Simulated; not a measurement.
Single-point calculation of Hf4AlS8 (part 1 of 2)

Hf4AlS8 (slab, 13 atoms in the cell), computed with DFT PBE+D3(BJ), scalar-relativistic, plane waves, PAW, no spin polarisation.

The structure derives from a Materials Project entry. It belongs to a series of runs on one base structure; here: Al at a top S site.

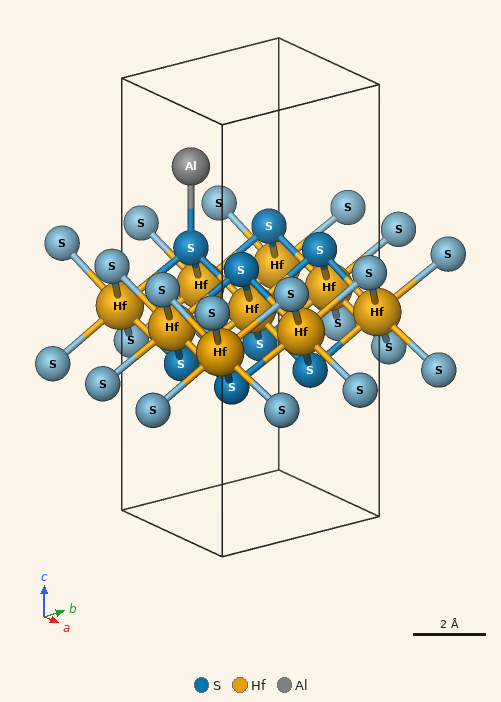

*The input geometry (ball-and-stick view of the cell of the calculation, with the vacuum cut short, seen slightly off an axis; neighbours outside the cell are drawn fainter). An atom can appear more than once, as a periodic image.*

Near neighbours in the periodic cell (some may lie outside the picture): S has 3 Hf at 2.52 to 2.57 Å; Hf has 6 S at 2.52 to 2.61 Å; S has 1 Al at 2.31 Å and 3 Hf at 2.61 Å; Al has 1 S at 2.31 Å.

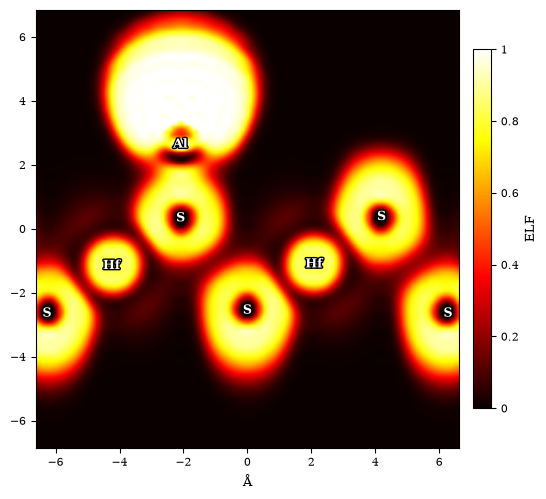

*Electron localisation function on the (110) plane of the calculation cell, a cut from vacuum to vacuum.*

Atoms in the plane: S, Hf and Al. Al–S (2.31 Å): the ELF is about 0.85 at the midpoint. Hf–S (2.52 Å): the ELF is about 0.40 at the midpoint; no shared pair; the contact is polar. Hf–S (2.57 Å): the ELF is about 0.40 at the midpoint; a polar contact without a shared pair, in a metal. Hf–S (2.61 Å): the ELF is about 0.35 at the midpoint (a polar contact without a shared pair, in a metal). The strong features right at Hf lie inside the PAW spheres (semicore, d or f shells) and say nothing about bonding. In a PAW calculation such maps are meaningful between the atoms, not at the nuclei.

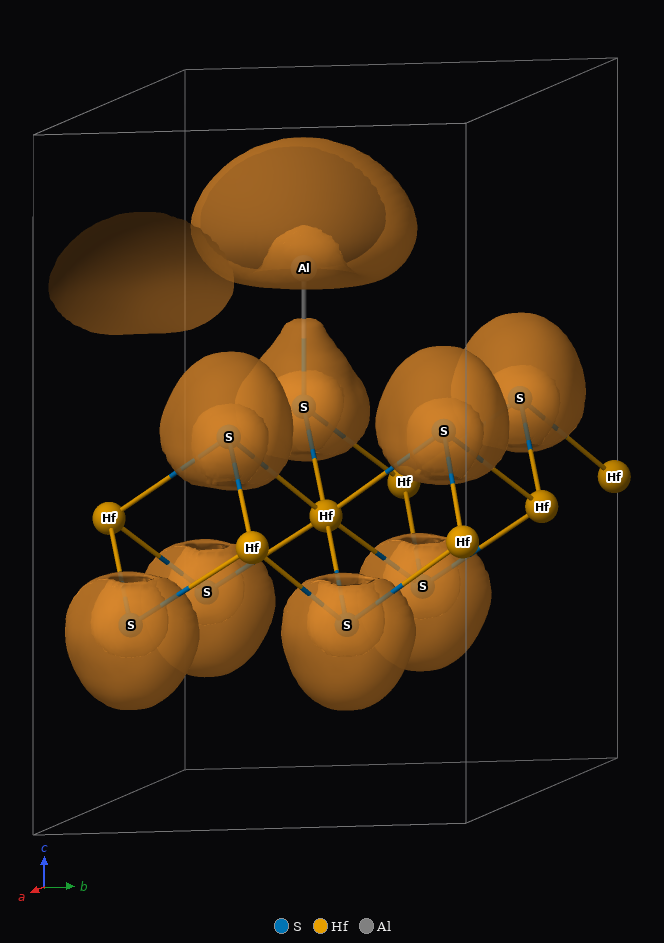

*Isosurface of the ELF at 0.8 (orange), seen slightly off an axis. Only the valence region is drawn (cores and ρ < 0.01 e/Å³ removed). Sticks mark near contacts.*

Along the contacts the grid gives the following. Al–S (2.31 Å): the ELF is about 0.85 at the midpoint. Hf–S (2.52 Å): the ELF is about 0.40 at the midpoint (no shared pair; the contact is polar).

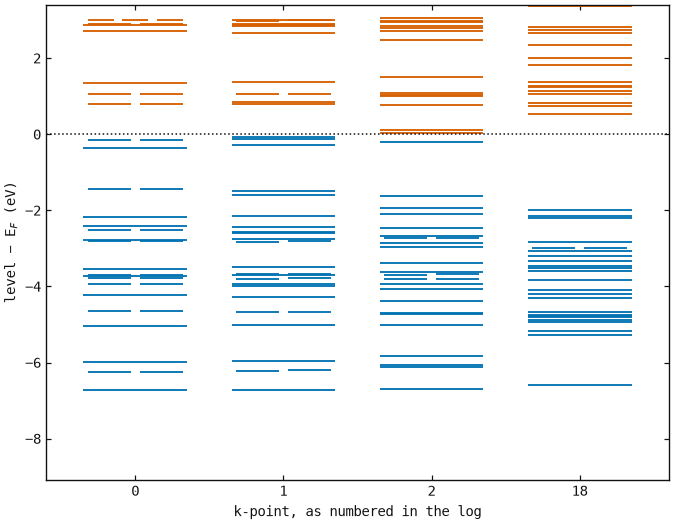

*Kohn–Sham levels near the Fermi level (dotted) at the few k-points that the log prints; levels within 0.02 eV of each other stand side by side.*

The system is metallic on the full mesh.

The input and output of the run follow.

Input file:
```yaml
crystal:
  lattice:
    - [7.2406975451, 0.0, 0.0]
    - [-3.6203487725, 6.2706280152, 0.0]
    - [0.0, 0.0, 23.1699732337]
  atoms:
    - { symbol: S, position: [0.3330648279, 0.1669351721, 0.3890935937] }
    - { symbol: S, position: [0.3330648279, 0.6661296558, 0.3890935937] }
    - { symbol: S, position: [0.8338703442, 0.1669351721, 0.3890935937] }
    - { symbol: S, position: [0.8333333333, 0.6666666667, 0.3850566987] }
    - { symbol: Hf, position: [-0.0046342594, -0.0092685188, 0.4496325671] }
    - { symbol: Hf, position: [-0.0046342594, 0.5046342594, 0.4496325671] }
    - { symbol: Hf, position: [0.5, 0.0, 0.4517182897] }
    - { symbol: Hf, position: [0.5092685188, 0.5046342594, 0.4496325671] }
    - { symbol: S, position: [0.1666666667, 0.3333333333, 0.5136826196] }
    - { symbol: S, position: [0.1646647846, 0.8323323923, 0.5154246269] }
    - { symbol: S, position: [0.6676676077, 0.3353352154, 0.5154246269] }
    - { symbol: S, position: [0.6676676077, 0.8323323923, 0.5154246269] }
    - { symbol: Al, position: [0.1666666667, 0.3333333333, 0.6134160908] }
basis:
  ecutwfc: 420.0
  fft_grid_basis: typed
kpoints:
  mp_grid: { grid: [12, 12, 1] }
hamiltonian:
  xc: pbe
  dispersion: d3bj
  pseudopotentials: { kind: paw }
scf:
  occupations: { method: gaussian, width: 0.05 }
output:
  forces: true
  eigenvalues: true
  band_densities:
    - { e_range: [-2.0, -1.0] }
    - { e_range: [-1.0, -0.5] }
    - { e_range: [-0.5, -0.25] }
    - { e_range: [-0.25, 0.0] }
    - { e_range: [0.0, 0.25] }
    - { e_range: [0.25, 0.5] }
    - { e_range: [0.5, 1.0] }
    - { e_range: [1.0, 1.5] }
  band_residual_tolerance: 1.0e-05
  write_potential: true
  elf: true
  write_density: true
  volumetric_format: npy
efield:
  axis: 3
  dipole_correction: true
  ramp_width: 0.04
checkpoint:
  read: start.run
  write: ck
  compress: false
  write_wavefunctions: false
  write_every: 100000
```

Run as:
```bash
dft run input.yaml --threads 4 --pin off --max-ram 8847MiB --backend cpu --events-out ev --progress --plain --runs-dir out
```

What the program printed:
```
Warning: checkpoint.read: spin treatment differs: saved collinear, current unpolarized; the saved charge density seeds this run and the saved magnetisation is not carried: this deck is unpolarised; the saved density holds an absolute magnetisation of 9.6e-5 μB; saved orbitals and DFT+U occupations are not carried; the saved PAW projector densities are carried summed over spin
Engine: dft, aarch64-unknown-linux-gnu
Pseudopotentials: kind: paw
Pseudopotential: S, paw, valence charge 6, recommended cutoff 420 eV (normal), S.paw
Pseudopotential: Hf, paw, valence charge 26, recommended cutoff 420 eV (normal), Hf.paw
Pseudopotential: Al, paw, valence charge 3, recommended cutoff 420 eV (normal), Al.paw
Functional definition: PBE
  parameter kappa = 0.804
  parameter beta = 0.06672455060314922
  exchange = pbe_x(kappa = kappa, mu = beta*pi^2/3)
  correlation = pbe_c(beta = beta)
Crystal: 13 atoms, lattice volume = 1052.003 Å³
Basis set: ecut = 420 eV, 20549 PW (Γ), exchange–correlation on 100×100×320 points (8 copies of the dense FFT grid, shifted against one another)
Bands: 93, of which v1, the nominal top of the filled ones, is band 78 counted from 1 (77 counted from 0)
Symmetry: 6 space group operations
Space group: P3m1 (ITA 156), of the structure as read, at distance tolerance 1.0e-4 Å
k-points: 19 of 144 (time reversal used)
Non-local potential: S, projectors of the file, l = 0: 2, l = 1: 2, l = 2: 2
Non-local potential: Hf, projectors of the file, l = 0: 3, l = 1: 2, l = 2: 2, l = 3: 3
Non-local potential: Al, projectors of the file, l = 0: 2, l = 1: 2, l = 2: 1
PAW form: soft (Blöchl's): semilocal exchange-correlation on the pseudo side does not see the compensation charge
PAW one-centre angular grid: S, 110 points (default); XC on 64 Gauss nodes
PAW one-centre angular grid: Hf, 590 points (default); XC on 64 Gauss nodes
PAW one-centre angular grid: Al, 110 points (default); XC on 64 Gauss nodes
Initial density: read from a saved state, or passed on in memory by an earlier SCF of this step, an earlier step, the calling program or the single point that the run made first
Initial wavefunctions: pseudopotential atomic-orbital guess
Functional: x = pbe(κ = 0.804, μ = 0.2195149727645171), c = pbe(β = 0.06672455060314922)
iter 1 solved again at ethr=1.20e-6 eV; its pass at ethr=3.10e-3 eV (dr2=1.86e-3 eV) is discarded
```

The run behind this (13 atoms in its input) took 96 s (wall time) on 4 threads of Arm Neoverse V2, with a peak memory of 3.3 GiB. The host was shared with other jobs. The program was a development build.
